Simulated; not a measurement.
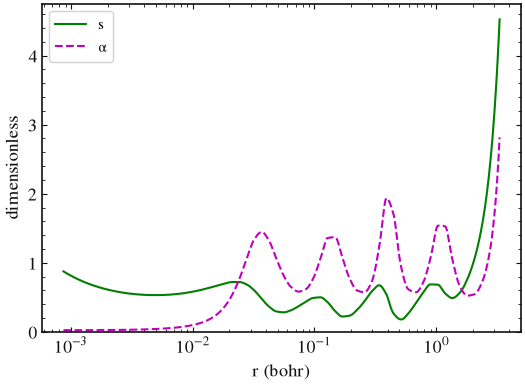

The Ce³⁺ ion; electrons: [Xe] 4f1. Method: scalar-relativistic Kohn-Sham, LDA (Slater exchange, Perdew-Wang correlation), spin-unpolarised, spherical densities, finite nucleus; computed with the in-house radial solver.

The plot shows the reduced density gradient s and the kinetic indicator α = (τ − τW)/τunif, the ingredients of GGAs and meta-GGAs.

### Read the plot.

s starts near 0.88 at the inner end, has maxima between the shells at r = 0.021 bohr (0.72), 0.11 bohr (0.50), 0.34 bohr (0.67) and 0.90 bohr (0.69), and grows in the tail, to 4.5 at 3.3 bohr. α peaks at r = 0.037 bohr (1.4), 0.15 bohr (1.4), 0.39 bohr (1.9) and 1.0 bohr (1.5), where shells overlap, and is small where one s orbital dominates. In the tail α rises again, to 2.8 at the end, as it does where the highest occupied level has l > 0.

Time and hardware: the run behind this took 0.11 s of wall time on one thread (processor not recorded).
